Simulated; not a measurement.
**GaReSi(001) (P4/nmm bulk, 10 atomic planes (those closer than 0.6 Å count as one), 12 Å, Re-terminated, slab composition Re2Si2Ga): images, spectra and barriers**

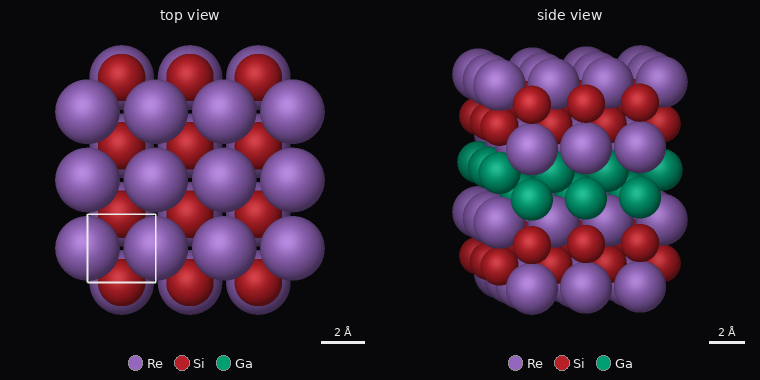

The relaxed structure from above and from the side.

Method: DFT PBE, scalar-relativistic, plane waves, PAW. Cutoff 420 eV, 16 × 16 k-points, Gaussian smearing 0.1 eV, dipole correction. The slab is a cut without reconstruction beyond its cell, at the source's lattice constants, with its lower half held fixed and the rest relaxed. No spin polarisation. Spin–orbit coupling is left out; with Re it can shift levels and gaps. The run couldn't confirm all of its levels under its output density. The run warns that the functional's potential is rough in the thin density of the vacuum, where the tip is; weak contrasts and barriers may feel it. On this mesh the free atoms still feel up to 0.09 eV/Å.

The STM signal is simulated in the Tersoff–Hamann approximation. Bias windows are sharp sums over the levels of the k mesh.

The calculation's input:

```yaml
crystal:
  lattice:
    - [3.1942, 0.0, 0.0]
    - [0.0, 3.1942, 0.0]
    - [0.0, 0.0, 29.7689878308]
  atoms:
    - { symbol: Re, position: [0.5, 0.0, 0.3023280486] }
    - { symbol: Si, position: [0.0, 0.5, 0.3417823489] }
    - { symbol: Si, position: [0.5, 0.0, 0.3876676392] }
    - { symbol: Re, position: [0.0, 0.5, 0.4271219395] }
    - { symbol: Ga, position: [0.5, 0.0, 0.4768950298] }
    - { symbol: Ga, position: [0.0, 0.5, 0.524812656] }
    - { symbol: Re, position: [0.5, 0.0, 0.5754319393] }
    - { symbol: Si, position: [0.0, 0.5, 0.6151667073] }
    - { symbol: Si, position: [0.5, 0.0, 0.6623637107] }
    - { symbol: Re, position: [0.0, 0.5, 0.6965896458] }
basis:
  ecutwfc: 420.0
  fft_grid_basis: typed
kpoints:
  mp_grid: { grid: [16, 16, 1] }
hamiltonian:
  xc: pbe
scf:
  occupations: { method: gaussian, width: 0.1 }
output:
  forces: true
  eigenvalues: true
  band_densities:
    - { e_range: [-2.0, -1.0] }
    - { e_range: [-1.0, -0.5] }
    - { e_range: [-0.5, -0.25] }
    - { e_range: [-0.25, 0.0] }
    - { e_range: [0.0, 0.25] }
    - { e_range: [0.25, 0.5] }
    - { e_range: [0.5, 1.0] }
    - { e_range: [1.0, 1.5] }
  band_residual_tolerance: 1.0e-05
  write_potential: true
  elf: true
  write_density: true
  volumetric_format: npy
efield:
  axis: 3
  dipole_correction: true
  ramp_width: 0.04
checkpoint:
  read: start.run
  write: ck
  compress: false
  write_wavefunctions: false
  write_every: 100000
```

Launched as:

```sh
dft run input.yaml --threads 1 --pin off --max-ram 2211MiB --backend cpu --events-out ev --progress --plain --runs-dir out
```

Cost without the relaxation before it: 67 s on 1 thread of Intel(R) Xeon(R) 6975P-C (Granite Rapids) (shared host), peak memory 0.91 GiB.

Part 1: One image

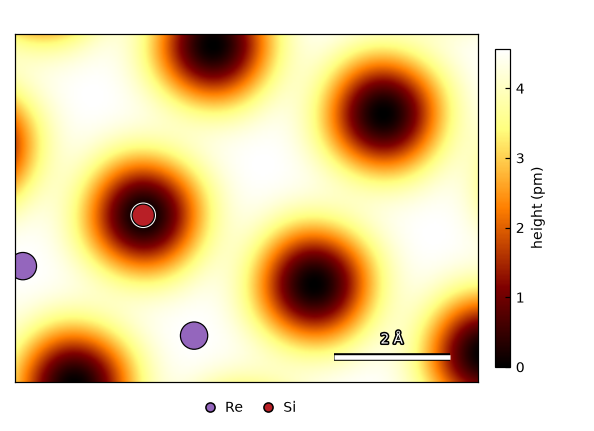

Constant-current image at a set point of 1.6 × 10⁻⁴ e/Å³ of this surface, sample bias +0.25 V. The atoms seen from above are drawn over one corner (deeper ones smaller).

**Assign the bright and dark features to the surface structure.**

The brightest spots lie over the top Re atoms; the darkest points are over the Si atoms 1.0 Å below the top plane. The corrugation is 5 pm at a mean tip height of 3.5 Å. So weak a contrast (5 pm) depends on the k-mesh and on the tip.

Part 2: Approach curves

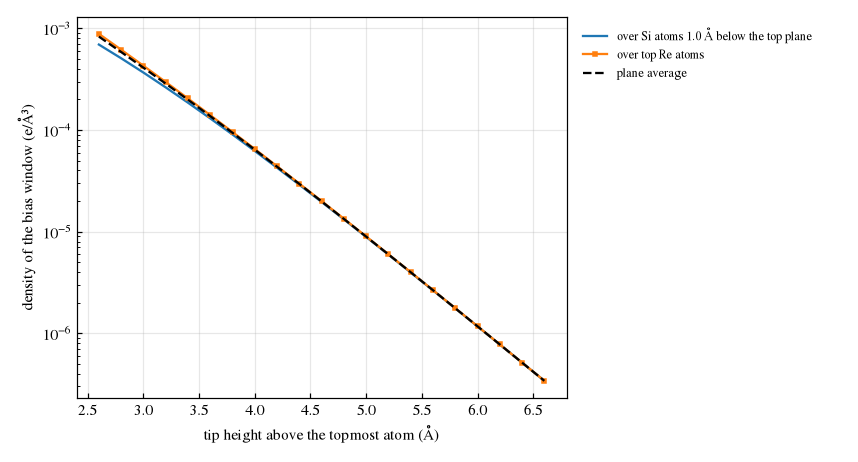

Approach curves over this surface at a sample bias of +0.25 V.

**Estimate the decay constant and the apparent barrier, and compare with the vacuum level, which the run puts 4.15 eV above zero bias.**

Near 4 Å the plane average falls as exp(−1.92 z/Å), a factor of 6.8 per ångström, which gives an apparent barrier of 3.5 eV (0.952 eV Å² times the slope squared). The upper edge of the window lies 3.90 eV under the vacuum level. The curve is still bending at 4 Å, since the potential hasn't yet risen to the vacuum level: further out the slope reaches 2.06 per Å, an apparent barrier of 4.0 eV. That far value is close to 3.90 eV.

Part 3: Barrier map

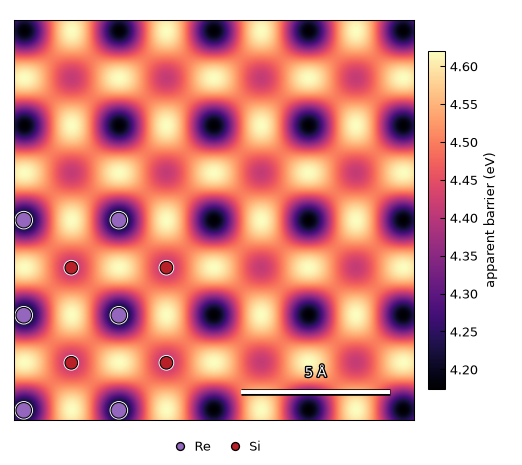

Map of the apparent barrier height, 0.952 eV Å² × (d ln I/dz)², 3.8 Å above this surface at −0.25 V; lighter colours are higher.

**Where is the apparent barrier highest and lowest, and over what range?**

It is highest, 4.6 eV, over points 1.6 Å to the side of the top Re atoms, and lowest, 4.2 eV, over the top Re atoms. The vacuum level lies 4.15 eV above zero bias.

Part 4: Bias series

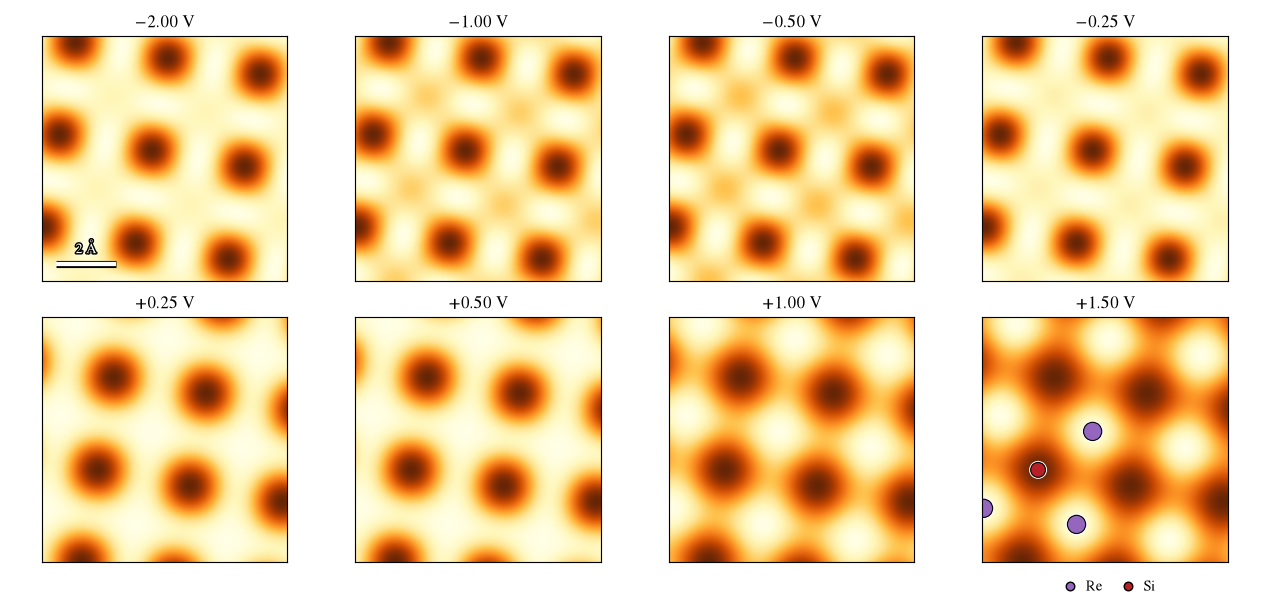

Constant-height images of this surface at 8 sample biases, each on its own colour scale; the last has the atoms seen from above drawn over one corner (deeper ones smaller).

**How do the images change with bias?**

| bias | height (Å) | bright/dark | brightest over |
| --- | --- | --- | --- |
| −2.00 V | 3.5 | 1.2 | points 1.6 Å to the side of the top Re atoms |
| −1.00 V | 3.5 | 1.3 | points 1.6 Å to the side of the top Re atoms |
| −0.50 V | 3.5 | 1.2 | points 1.6 Å to the side of the top Re atoms |
| −0.25 V | 3.5 | 1.2 | points 1.6 Å to the side of the top Re atoms |
| +0.25 V | 3.5 | 1.1 | top Re atoms |
| +0.50 V | 3.5 | 1.1 | top Re atoms |
| +1.00 V | 3.5 | 1.2 | top Re atoms |
| +1.50 V | 3.5 | 1.4 | top Re atoms |

The slab has states at the Fermi level, so this model gives a current down to small biases. Its work function (top face) is 4.15 eV.

The weakest contrasts here depend on the k mesh and on the tip.
